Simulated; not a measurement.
# H_i (7-fold void) in MgB2C2 (Pnnm), charge +1

Aim: the structure, spin and electronic states of H_i (7-fold void) in MgB2C2 (Pnnm) with charge +1. The model is a cell of 60 host atoms with 1 H put in.

Program: an electronic-structure code. Level of theory: plane-wave PAW DFT, PBEsol; relaxation and single points of a defect supercell at fixed charge in a uniform background. Results are calculated unless marked as measured.

## (1) The structure

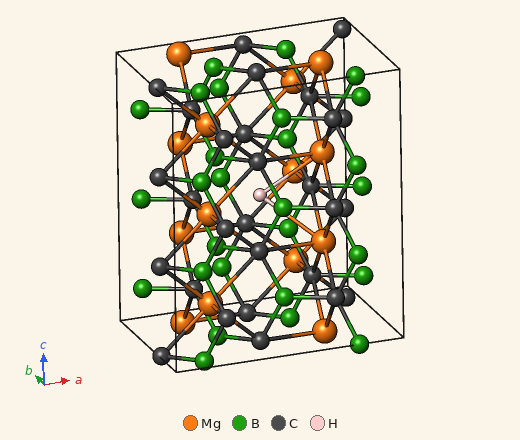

The starting structure, seen slightly off an axis (magnesium orange, boron green, carbon dark grey, hydrogen pink). Some periodic images of atoms are drawn too.

The cell holds 61 atoms: 12 Mg, 24 B, 24 C and 1 H. Its edges and angles: a = 8.528 Å, b = 8.528 Å, c = 8.298 Å, α = 90.0°, β = 90.0°, γ = 65.6°. It derives from MgB2C2 (space group Pnnm). Nearest the centre at fractional (0.770, 0.185, 0.168): H61 at 0.00 Å, C15 at 2.12 Å, B32 at 2.12 Å, C13 at 2.12 Å, B6 at 2.12 Å, B12 at 2.13 Å, C38 at 2.25 Å, C18 at 2.26 Å. The cell carries charge +1.

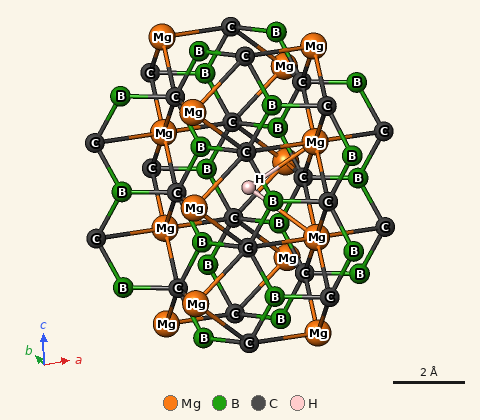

The atoms within 5 Å of the centre.

Coordinates:

```xyz
61
Lattice="4.6171 7.1705 0.0000 -4.6171 7.1705 0.0000 0.0000 0.0000 8.2978" Properties=species:S:1:pos:R:3 pbc="T T T"
Mg   -2.3086    3.5853    1.3830
Mg    2.3086    3.5853    1.3830
Mg    0.0000    0.0000    0.0000
Mg    0.0000    7.1705    0.0000
B    -0.5350    5.2316    1.3830
B    -0.5350   12.4022    1.3830
B     0.5350    1.9389    1.3830
B     0.5350    9.1095    1.3830
B    -1.7736    8.8169    0.0000
B     2.8435    8.8169    0.0000
B    -2.8435    5.5242    0.0000
B     1.7736    5.5242    0.0000
C    -0.9958    1.5834    1.3830
C    -0.9958    8.7539    1.3830
C     0.9958    5.5872    1.3830
C     0.9958   12.7577    1.3830
C    -1.3127    5.1686    0.0000
C     3.3044    5.1686    0.0000
C    -3.3044    9.1724    0.0000
C     1.3127    9.1724    0.0000
Mg   -2.3086    3.5853    4.1489
Mg    2.3086    3.5853    4.1489
Mg    0.0000    0.0000    2.7659
Mg    0.0000    7.1705    2.7659
B    -0.5350    5.2316    4.1489
B    -0.5350   12.4022    4.1489
B     0.5350    1.9389    4.1489
B     0.5350    9.1095    4.1489
B    -1.7736    8.8169    2.7659
B     2.8435    8.8169    2.7659
B    -2.8435    5.5242    2.7659
B     1.7736    5.5242    2.7659
C    -0.9958    1.5834    4.1489
C    -0.9958    8.7539    4.1489
C     0.9958    5.5872    4.1489
C     0.9958   12.7577    4.1489
C    -1.3127    5.1686    2.7659
C     3.3044    5.1686    2.7659
C    -3.3044    9.1724    2.7659
C     1.3127    9.1724    2.7659
Mg   -2.3086    3.5853    6.9148
Mg    2.3086    3.5853    6.9148
Mg    0.0000    0.0000    5.5318
Mg    0.0000    7.1705    5.5318
B    -0.5350    5.2316    6.9148
B    -0.5350   12.4022    6.9148
B     0.5350    1.9389    6.9148
B     0.5350    9.1095    6.9148
B    -1.7736    8.8169    5.5318
B     2.8435    8.8169    5.5318
B    -2.8435    5.5242    5.5318
B     1.7736    5.5242    5.5318
C    -0.9958    1.5834    6.9148
C    -0.9958    8.7539    6.9148
C     0.9958    5.5872    6.9148
C     0.9958   12.7577    6.9148
C    -1.3127    5.1686    5.5318
C     3.3044    5.1686    5.5318
C    -3.3044    9.1724    5.5318
C     1.3127    9.1724    5.5318
H     2.7017    6.8437    1.3918
```

Known beforehand: the electronic dielectric constant, (10.49, 6.47, 9.36), and the static one, (15.97, 10.30, 13.23), from a response run on this crystal (DFPT, PBEsol) at that run's own cell.

The cell's shortest repeat is 8.3 Å.

## (2) Relaxation, PBEsol

Random displacements of about 0.05 Å break the site symmetry at the start, so that the relaxation can reach a distorted minimum if there is one. Forces are taken at the zone centre alone. The cell holds 1 electron fewer than the neutral one, with a uniform background that keeps it neutral on the whole.

File qp1.relax_smeared/input.yaml:

```yaml
crystal:
  lattice:
    - [4.61713647, 7.17054466, 0.0]
    - [-4.61713647, 7.17054466, 0.0]
    - [0.0, 0.0, 2.76592291]
  atoms:
    - { symbol: Mg, position: [0.0, 0.5, 0.5] }
    - { symbol: Mg, position: [0.5, 0.0, 0.5] }
    - { symbol: Mg, position: [0.0, 0.0, 0.0] }
    - { symbol: Mg, position: [0.5, 0.5, 0.0] }
    - { symbol: B, position: [0.30686821, 0.42273103, 0.5] }
    - { symbol: B, position: [0.80686821, 0.92273103, 0.5] }
    - { symbol: B, position: [0.19313179, 0.07726897, 0.5] }
    - { symbol: B, position: [0.69313179, 0.57726897, 0.5] }
    - { symbol: B, position: [0.42273103, 0.80686821, 0.0] }
    - { symbol: B, position: [0.92273103, 0.30686821, 0.0] }
    - { symbol: B, position: [0.07726897, 0.69313179, 0.0] }
    - { symbol: B, position: [0.57726897, 0.19313179, 0.0] }
    - { symbol: C, position: [0.002565, 0.21825059, 0.5] }
    - { symbol: C, position: [0.502565, 0.71825059, 0.5] }
    - { symbol: C, position: [0.497435, 0.28174941, 0.5] }
    - { symbol: C, position: [0.997435, 0.78174941, 0.5] }
    - { symbol: C, position: [0.21825059, 0.502565, 0.0] }
    - { symbol: C, position: [0.71825059, 0.002565, 0.0] }
    - { symbol: C, position: [0.28174941, 0.997435, 0.0] }
    - { symbol: C, position: [0.78174941, 0.497435, 0.0] }
  supercell: [1, 1, 3]
  defects:
    - { interstitial: { symbol: H, position: [0.769781, 0.184633, 0.167734] } }
total_charge: 1
basis:
  ecutwfc: 420
  xc_grid: 2
hamiltonian:
  xc: pbesol
  pseudopotentials: { kind: paw, paw: { folder: soft_1 }, xc_functional: pbe }
kpoints:
  mp_grid: { grid: [1, 1, 1] }
scf:
  occupations: { method: fermi_dirac, width: 0.01 }
  max_iter: 100
output:
  forces: true
  charged_corrections:
    epsilon: [10.49, 6.47, 9.36]
    static_epsilon: [15.97, 10.3, 13.23]
relax:
  f_tol: 0.01
  max_steps: 80
  random_displacement: { amplitude: 0.05, seed: 837 }
checkpoint:
  write: "../qp1.relax_smeared.run"
  compress: false
  write_wavefunctions: true
  write_every: 100000
```

Launch:

```
> dft run input.yaml --threads 4 --pin off --max-ram 7536MiB --backend cpu --events-out ev --progress --plain --runs-dir out
```

Numbers of over 12 decimals in the logs are rounded to 6 here.

The program printed:

```text
[... repeated set-up lines and file paths are left out, and long positions are rounded to six places ...]
Engine: dft, aarch64-unknown-linux-gnu
Pseudopotentials: kind: paw
Pseudopotential: Mg, paw, valence charge 10, recommended cutoff 420 eV (normal), soft_1/Mg.paw
Pseudopotential: B, paw, valence charge 3, recommended cutoff 420 eV (normal), soft_1/B.paw
Pseudopotential: C, paw, valence charge 4, recommended cutoff 420 eV (normal), soft_1/C.paw
Pseudopotential: H, paw, valence charge 1, recommended cutoff 420 eV (normal), soft_1/H.paw
Functional definition: PBEsol
  exchange = pbesol_x
  correlation = pbesol_c
Crystal: 61 atoms, lattice volume = 549.435 Å³
Basis set: ecut = 420 eV, 10723 PW (Γ), exchange–correlation on 120×120×120 points (8 copies of the dense FFT grid, shifted against one another)
Bands: 205, of which v1, the nominal top of the filled ones, is band 144 counted from 1 (143 counted from 0)
Symmetry: 1 space group operations
k-points: 1
Non-local potential: Mg, projectors of the file, l = 0: 3, l = 1: 2, l = 2: 1
Non-local potential: B, projectors of the file, l = 0: 2, l = 1: 2, l = 2: 1
Non-local potential: C, projectors of the file, l = 0: 2, l = 1: 2, l = 2: 1
Non-local potential: H, projectors of the file, l = 0: 2, l = 1: 1
PAW form: soft (Blöchl's): semilocal exchange-correlation on the pseudo side does not see the compensation charge
PAW frozen core: Mg, regenerated for the run's functional, and the local potential with it (the file was generated under x = pbe(κ = 0.804, μ = 0.219515), c = pbe(β = 0.066725))
PAW frozen core: B, regenerated for the run's functional, and the local potential with it (the file was generated under x = pbe(κ = 0.804, μ = 0.219515), c = pbe(β = 0.066725))
PAW frozen core: C, regenerated for the run's functional, and the local potential with it (the file was generated under x = pbe(κ = 0.804, μ = 0.219515), c = pbe(β = 0.066725))
PAW one-centre angular grid: Mg, 110 points (default); XC on 64 Gauss nodes
PAW one-centre angular grid: B, 110 points (default); XC on 64 Gauss nodes
PAW one-centre angular grid: C, 110 points (default); XC on 64 Gauss nodes
PAW one-centre angular grid: H, 110 points (default); XC on 64 Gauss nodes
Initial density: superposition of atomic densities (chi_scale 0.1, normalization cell, long waves kept (reshape's long-wave potential 0.03 eV rms))
Initial wavefunctions: pseudopotential atomic-orbital guess
Functional: x = pbesol(κ = 0.804, μ = 0.123457), c = pbesol(β = 0.046)
SCF iter   1: F=—  HF=-32587.251056 eV  |F-HF|=—  |Δ(HF+E_count)|=         —  Δρ=1.12e-1  dr2=8.54e1  ethr=3.10e-3  ⟨swp⟩=7.0  Hψ=970  notcnv=0  defer=3
preconditioner: auto → Resta (q_TF=auto, 2.450 Å⁻¹)  ε∞=3.8  [insulator: Δε(μ)=2.701 eV  Ē_g=13.025 eV  σ=0.010 eV  W_gap=1.00  n_scr=148 (ndim 8)  ℏωp=22.0 eV  f_vac=0.000  D(μ)=0.00/eV (n_scr^D=0)  ε∞_Penn≈3.8]
SCF iter   2: F=—  HF=-32563.632558 eV  |F-HF|=—  |Δ(HF+E_count)|=    2.36e1  Δρ=5.00e-2  dr2=1.54e1  ethr=3.10e-3  ⟨swp⟩=3.0  Hψ=337  notcnv=0  defer=57
SCF iter   3: F=—  HF=-32558.352520 eV  |F-HF|=—  |Δ(HF+E_count)|=    5.28e0  Δρ=1.20e-2  dr2=1.14e0  ethr=3.10e-3  ⟨swp⟩=2.0  Hψ=335  notcnv=0  defer=57
SCF iter   4: F=—  HF=-32558.037076 eV  |F-HF|=—  |Δ(HF+E_count)|=   3.15e-1  Δρ=3.32e-3  dr2=8.65e-2  ethr=3.95e-4  ⟨swp⟩=2.0  Hψ=248  notcnv=0  defer=57
SCF iter   5: F=—  HF=-32558.036001 eV  |F-HF|=—  |Δ(HF+E_count)|=   1.07e-3  Δρ=9.18e-4  dr2=4.40e-3  ethr=3.00e-5  ⟨swp⟩=3.0  Hψ=268  notcnv=0  defer=57
SCF iter   6: F=—  HF=-32558.035375 eV  |F-HF|=—  |Δ(HF+E_count)|=   6.27e-4  Δρ=2.82e-4  dr2=5.44e-4  ethr=1.53e-6  ⟨swp⟩=2.0  Hψ=294  notcnv=0  defer=57
SCF iter   7: F=—  HF=-32558.035840 eV  |F-HF|=—  |Δ(HF+E_count)|=   4.65e-4  Δρ=6.41e-5  dr2=2.15e-5  ethr=1.89e-7  ⟨swp⟩=2.0  Hψ=272  notcnv=0  defer=57
SCF iter   8: F=-32558.035845 eV  HF=-32558.035845 eV  |F-HF|=3.85e-8  |Δ(HF+E_count)|=   4.91e-6  Δρ=1.62e-5  dr2=1.09e-6  ethr=8.68e-10  ⟨swp⟩=4.0  Hψ=623  notcnv=0
SCF 1 converged in 8 iterations: F = -32558.035845 eV  dr2 = 1.09e-6
  greatest PAW one-centre occupation: 1.000 electrons in one spin orbital (limit 2), on the Mg atom at site 1 (counted from 0), in its partial waves of l = 0
relax step   1: F+E_penalty+E_count = -32558.03584473 eV  Δ(F+E_penalty+E_count) = +0.000e0 eV  max|allowed force component| = 3.040e0 eV/Å  Δτ_max = 0.0000 Å  (8 SCF iters, dr2 threshold 2.50e-6 eV, accepted)
[... the SCF cycles and remarks between the steps are left out from here to the last step ...]
relax step   2: F+E_penalty+E_count = -32559.77218242 eV  Δ(F+E_penalty+E_count) = -1.736e0 eV  max|allowed force component| = 1.557e0 eV/Å  Δτ_max = 0.1951 Å  (5 SCF iters, dr2 threshold 1.00e-4 eV, accepted)
relax step   3: F+E_penalty+E_count = -32560.45232748 eV  Δ(F+E_penalty+E_count) = -6.801e-1 eV  max|allowed force component| = 6.513e-1 eV/Å  Δτ_max = 0.1937 Å  (5 SCF iters, dr2 threshold 1.00e-4 eV, accepted)
relax step   4: F+E_penalty+E_count = -32560.71680893 eV  Δ(F+E_penalty+E_count) = -2.645e-1 eV  max|allowed force component| = 1.173e0 eV/Å  Δτ_max = 0.1913 Å  (5 SCF iters, dr2 threshold 7.42e-5 eV, accepted)
relax step   5: F+E_penalty+E_count = -32561.12267303 eV  Δ(F+E_penalty+E_count) = -4.059e-1 eV  max|allowed force component| = 1.990e0 eV/Å  Δτ_max = 0.1959 Å  (5 SCF iters, dr2 threshold 1.00e-4 eV, accepted)
relax step   6: F+E_penalty+E_count = -32561.59296337 eV  Δ(F+E_penalty+E_count) = -4.703e-1 eV  max|allowed force component| = 1.279e0 eV/Å  Δτ_max = 0.1954 Å  (5 SCF iters, dr2 threshold 1.00e-4 eV, accepted)
relax step   7: F+E_penalty+E_count = -32561.54010380 eV  Δ(F+E_penalty+E_count) = +5.286e-2 eV  max|allowed force component| = 3.948e0 eV/Å  Δτ_max = 0.1944 Å  (5 SCF iters, dr2 threshold 1.00e-4 eV, rejected (line search))
relax step   8: F+E_penalty+E_count = -32561.72540619 eV  Δ(F+E_penalty+E_count) = -1.324e-1 eV  max|allowed force component| = 6.609e-1 eV/Å  Δτ_max = 0.0947 Å  (7 SCF iters, accepted)
relax step   9: F+E_penalty+E_count = -32561.77516635 eV  Δ(F+E_penalty+E_count) = -4.976e-2 eV  max|allowed force component| = 2.823e-1 eV/Å  Δτ_max = 0.1000 Å  (4 SCF iters, dr2 threshold 1.00e-4 eV, accepted)
relax step  10: F+E_penalty+E_count = -32561.79075968 eV  Δ(F+E_penalty+E_count) = -1.559e-2 eV  max|allowed force component| = 1.511e-1 eV/Å  Δτ_max = 0.1168 Å  (5 SCF iters, dr2 threshold 1.45e-5 eV, accepted)
relax step  11: F+E_penalty+E_count = -32561.79584211 eV  Δ(F+E_penalty+E_count) = -5.082e-3 eV  max|allowed force component| = 1.710e-2 eV/Å  Δτ_max = 0.0125 Å  (4 SCF iters, dr2 threshold 4.17e-6 eV, accepted)
relax step  12: F+E_penalty+E_count = -32561.79580246 eV  Δ(F+E_penalty+E_count) = +3.965e-5 eV  max|allowed force component| = 2.548e-2 eV/Å  Δτ_max = 0.0073 Å  (5 SCF iters, rejected (line search))
relax step  13: F+E_penalty+E_count = -32561.79584272 eV  Δ(F+E_penalty+E_count) = -6.139e-7 eV  max|allowed force component| = 1.728e-2 eV/Å  Δτ_max = 0.0000 Å  (5 SCF iters, accepted)
relax step  14: F+E_penalty+E_count = -32561.79580174 eV  Δ(F+E_penalty+E_count) = +4.098e-5 eV  max|allowed force component| = 2.591e-2 eV/Å  Δτ_max = 0.0074 Å  (5 SCF iters, rejected (line search))
SCF iter   1: F=—  HF=-32561.796043 eV  |F-HF|=—  |Δ(HF+E_count)|=         —  Δρ=2.60e-4  dr2=3.08e-4  ethr=7.53e-7  ⟨swp⟩=4.0  Hψ=437  notcnv=0  defer=54
SCF iter   2: F=—  HF=-32561.795997 eV  |F-HF|=—  |Δ(HF+E_count)|=   4.64e-5  Δρ=1.32e-4  dr2=6.52e-5  ethr=1.07e-7  ⟨swp⟩=2.0  Hψ=237  notcnv=0  defer=54
SCF iter   3: F=—  HF=-32561.796028 eV  |F-HF|=—  |Δ(HF+E_count)|=   3.10e-5  Δρ=1.72e-5  dr2=1.38e-6  ethr=2.26e-8  ⟨swp⟩=2.0  Hψ=283  notcnv=0  defer=54
SCF iter   4: F=—  HF=-32561.796028 eV  |F-HF|=—  |Δ(HF+E_count)|=   1.05e-7  Δρ=4.70e-6  dr2=1.09e-7  ethr=3.47e-11  ⟨swp⟩=5.0  Hψ=638  notcnv=0
SCF iter   5: F=-32561.796028 eV  HF=-32561.796028 eV  |F-HF|=3.93e-10  |Δ(HF+E_count)|=   9.36e-9  Δρ=1.13e-6  dr2=7.35e-9  ethr=3.47e-11  ⟨swp⟩=4.0  Hψ=503  notcnv=0
SCF 15 converged in 5 iterations: F = -32561.796028 eV  dr2 = 7.35e-9
relax step  15: F+E_penalty+E_count = -32561.79602792 eV  Δ(F+E_penalty+E_count) = -1.852e-4 eV  max|allowed force component| = 5.491e-3 eV/Å  Δτ_max = 0.0036 Å  (5 SCF iters, accepted)
NSCF: frozen V_eff on 1 k-points
the band table was solved once a step of the walk had ended and its energy, with any forces and stress, was formed, with the checks that follow a solve (901 applications of the Hamiltonian). They found nothing against the state; [...]
SCF converged after 5 iterations
Free energy (F): -32561.796028 eV
Harris-Foulkes:  -32561.796028 eV  (|F-HF|=3.93e-10)
Internal energy: -32561.796028 eV  (E = F + TS)
E sigma→0 (E₀):  -32561.796028 eV
Fermi energy:    8.803875 eV
--- Per-component energies (eV) ---
  E_band       = -3652.851244
  E_kinetic    = 4162.732223
  E_local      = -23544.212557  (includes V_loc(G=0)·N_el)
  E_nonlocal   = 3095.709926
  E_hartree    = 8059.362916
  E_xc         = -2238.409038
  E_vxc        = -2745.601171  (∫ρ·V_xc dr)
  E_paw        = -7576.251243  (= ΣΔE_a)
  E_vpaw       = -740.203294  (= ΣTr[D̂ρ^β])
  E_aug_tail   = -0.001927  (compensation charges beyond the density's cutoff)
  E_ewald      = -14522.292150
  E_core_change = 1.565821  (= ΣΔE_core)
  E_smearing   = -0.000000  (= −TS)
  E_closure    = 0.000000  (closes the sum)
  E_deformation_potential = 16.638255  (in the stress; not in F)
  Σ components = -32561.796028   (vs F -32561.796028, Δ=0.00e0)
--- Forces (eV/Å), atoms counted from 1 ---
  atom   1  Mg    -0.00206398    -0.00006617     0.00012009
  atom   2  Mg     0.00101425    -0.00049793     0.00036765
  atom   3  Mg    -0.00044457     0.00446466     0.00087775
  [... 2 atoms left out ...]
  atom   6  B     -0.00012961    -0.00549028    -0.00013221
  [... 5 atoms left out ...]
  atom  12  B      0.00042612    -0.00027217     0.00007922
  atom  13  C      0.00134801     0.00013221    -0.00164122
  [... 1 atom left out ...]
  atom  15  C      0.00150003     0.00042260    -0.00032860
  [... 2 atoms left out ...]
  atom  18  C      0.00104054     0.00215237    -0.00034634
  [... 4 atoms left out ...]
  atom  23  Mg     0.00228493     0.00246969    -0.00147886
  [... 8 atoms left out ...]
  atom  32  B      0.00080531    -0.00226649     0.00012645
  [... 5 atoms left out ...]
  atom  38  C     -0.00003568     0.00402815     0.00037747
  [... 22 atoms left out ...]
  atom  61  H      0.00341828    -0.00203837     0.00167115
  max |Σ_I F_I| component: 5.03e-5 eV/Å
--- Charged-cell corrections in eV (Makov–Payne, q = +1.000 e, ε = [15.970, 10.300, 13.230]) ---
  F (periodic)     = -32561.796028  (uncorrected; the corrections below are reported, never added to it)
  E_corr1          = +0.193788  (monopole, q²α_M/2ε̄L, of the cell on which ε is isotropic)
  F Makov-Payne    = -32561.602240  (F + E_corr1; no measured alignment; for a localised charge, not one spread in a band: unchecked)
  no potential alignment in this run, which stands beside a crystal: run the host's input off dft write-host-input, and read the two finished runs by dft place-levels (neither reads a slab, a wire or a sheet, whose cell leaves a vacuum)
--- Band table (eV) ---
  k-point 0: bands = ["-66.8309", "-66.8284", "-66.8078", "-66.6992", [... 197 left out ...] "16.9351", "16.9665", "17.0026", "17.0311"]
--- Relaxed structure (15 steps of the walk, 12 accepted, 0 SCFs on fresh bases) ---
  F+E_penalty+E_count = -32561.79602792 eV   max|allowed force component| = 5.491e-3 eV/Å
  atoms:
    - { symbol: Mg, position: [-0.007559, 0.510700, 0.166406] }
    - { symbol: Mg, position: [0.496279, 0.004608, 0.166401] }
    - { symbol: Mg, position: [0.007946, -0.012823, -0.006519] }
    [... 2 atoms left out ...]
    - { symbol: B, position: [0.804200, 0.925643, 0.166404] }
    [... 5 atoms left out ...]
    - { symbol: B, position: [0.573804, 0.195923, -0.000496] }
    - { symbol: C, position: [-0.013735, 0.212114, 0.166414] }
    [... 1 atom left out ...]
    - { symbol: C, position: [0.497046, 0.284509, 0.166405] }
    [... 2 atoms left out ...]
    - { symbol: C, position: [0.716235, 0.003450, -0.000110] }
    [... 4 atoms left out ...]
    - { symbol: Mg, position: [0.007813, -0.012684, 0.339338] }
    [... 8 atoms left out ...]
    - { symbol: B, position: [0.573813, 0.195920, 0.333301] }
    [... 5 atoms left out ...]
    - { symbol: C, position: [0.716218, 0.003421, 0.332920] }
    [... 22 atoms left out ...]
    - { symbol: H, position: [0.869022, 0.177412, 0.166259] }
```

It took 35 s on 4 threads of Arm Neoverse V1, shared host; peak memory 0.64 GiB.

The steps of the relaxation:

| step | energy less that of the first step (eV) | largest force component (eV/Å) |
| --- | --- | --- |
| 1 | 0.0000 | 3.0397 |
| 2 | -1.7363 | 1.5575 |
| 3 | -2.4165 | 0.6513 |
| 4 | -2.6810 | 1.1731 |
| 5 | -3.0868 | 1.9902 |
| 6 | -3.5571 | 1.2787 |
| 7 | -3.5043 | 3.9483 |
| 8 | -3.6896 | 0.6609 |
| 9 | -3.7393 | 0.2823 |
| 10 | -3.7549 | 0.1511 |
| 11 | -3.7600 | 0.0171 |
| 12 | -3.7600 | 0.0255 |
| 13 | -3.7600 | 0.0173 |
| 14 | -3.7600 | 0.0259 |
| 15 | -3.7602 | 0.0055 |

Relaxation steps 7, 12, 14 were tried and not accepted.

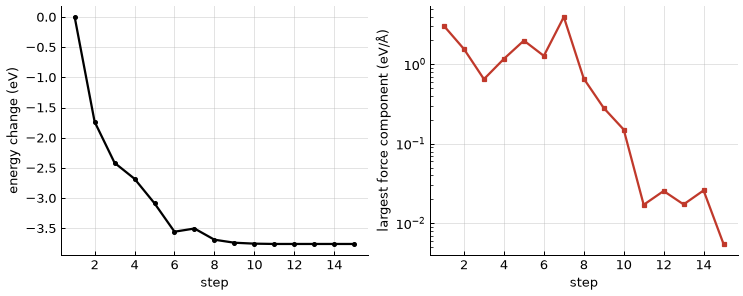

Energy and largest force along the relaxation.

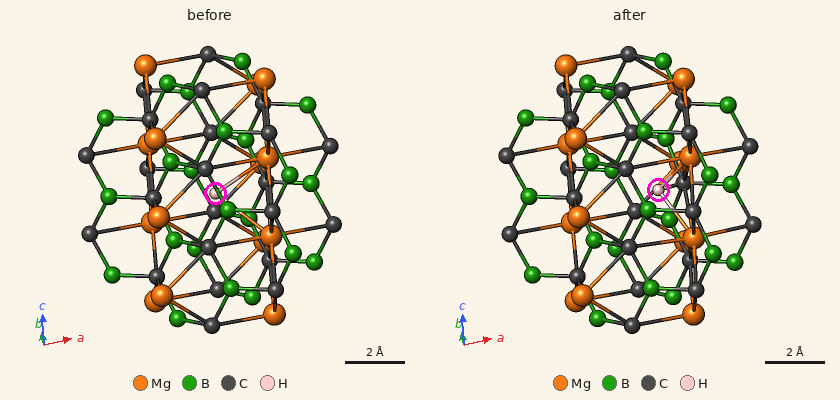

Before and after: the atoms that start within 5 Å of the centre. H61, which moves most, is ringed if it is among them.

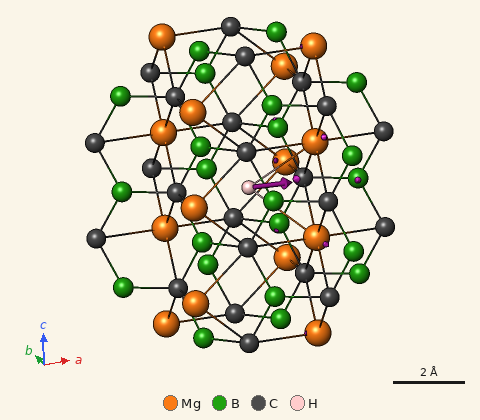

Displacements in the relaxation from the typed sites near the centre, exaggerated, the mean shift taken out; the longest in the cell stands for 0.83 Å.

The atoms that moved most (Å, from the sites as typed, ahead of the random displacement, the mean shift of all atoms taken out):

| atom | dx | dy | dz | length |
| --- | --- | --- | --- | --- |
| H61 | 0.496 | 0.661 | -0.010 | 0.826 |
| C13 | -0.043 | -0.160 | 0.000 | 0.165 |
| Mg3 | 0.100 | -0.034 | -0.052 | 0.118 |
| Mg23 | 0.099 | -0.034 | 0.052 | 0.117 |
| B7 | 0.036 | -0.098 | 0.000 | 0.105 |
| Mg1 | -0.080 | 0.024 | 0.000 | 0.084 |
| Mg43 | -0.048 | -0.024 | 0.000 | 0.054 |
| B30 | -0.022 | 0.011 | 0.045 | 0.051 |

The largest force component ends at 0.0055 eV/Å, within the tolerance of 0.01 eV/Å. The energy fell by 3.76 eV, counted from the randomly displaced start.

Neighbours of H61 at the end:

| atom | distance (Å) |
| --- | --- |
| C13 | 1.154 |
| B10 | 1.981 |
| B30 | 1.983 |
| Mg3 | 2.121 |
| Mg23 | 2.122 |
| B6 | 2.429 |
| B7 | 2.496 |
| C18 | 2.721 |
| C38 | 2.723 |

Among the atoms that came to bonding distance: C13–H61 1.15 Å (from 2.12).

[end of part 1 of 2]

[Logs are printed without paths, hosts, clocks, repeated set-up lines and the standing remarks that a program may print on its own settings, such as how far it seeks lower states.]

[Hosts, paths, dates, database ids (printed as entryN), source tags and the programs' standing remarks are cut or masked in the printed files.]

[A defect's name tells the site on which it was built; relaxed atoms can leave that site.]

[For some hosts the program warned that the k-mesh of the response run may be too coarse for force constants and the static dielectric constant; such warnings are not shown here.]
